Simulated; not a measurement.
# Te on the Cl site in ZnCl₂: how the atoms around it move

Te on the Cl site in ZnCl₂, a crystal with space group I4̄2d: neutral, in a supercell of 72 atoms whose total spin moment was set to 1 μB. The atoms were relaxed with PBEsol.

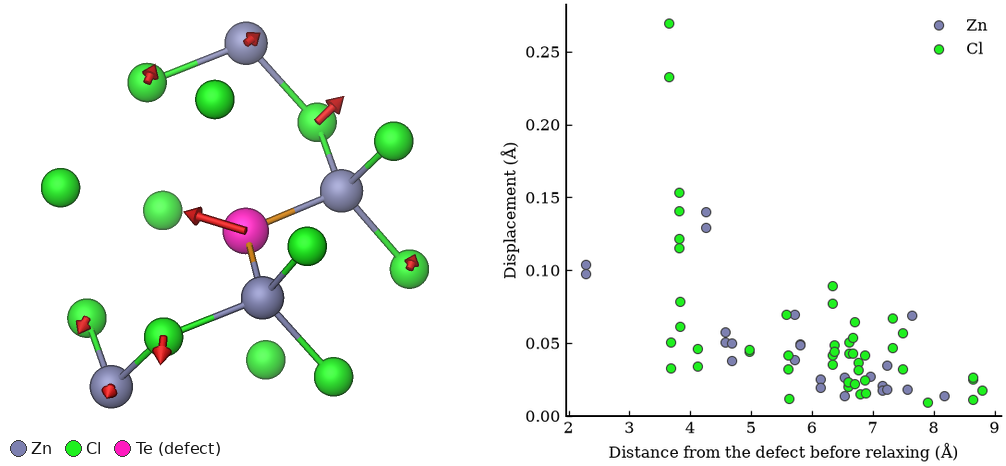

Left: the surroundings of the defect before relaxing, with arrows 3 times as long as the displacements. Right: how far each other atom moves.

The nearest neighbours of the Te atom are two Zn. Their distance from it grows from 2.28 to 2.55 Å on average. Most of their motion is sideways. Te itself leaves the site's centre by 0.46 Å. The largest displacement of another atom is 0.27 Å; beyond 6.3 Å, half the shortest distance between a defect and its periodic image, no atom moves by more than 0.07 Å.

Measured cost: 10 min on 4 threads of Arm Neoverse V2, shared host (relaxation of atoms, PBEsol, spin-polarised, Zn24TeCl47, 72 atoms, k-mesh 1×1×1, cutoff 420 eV).
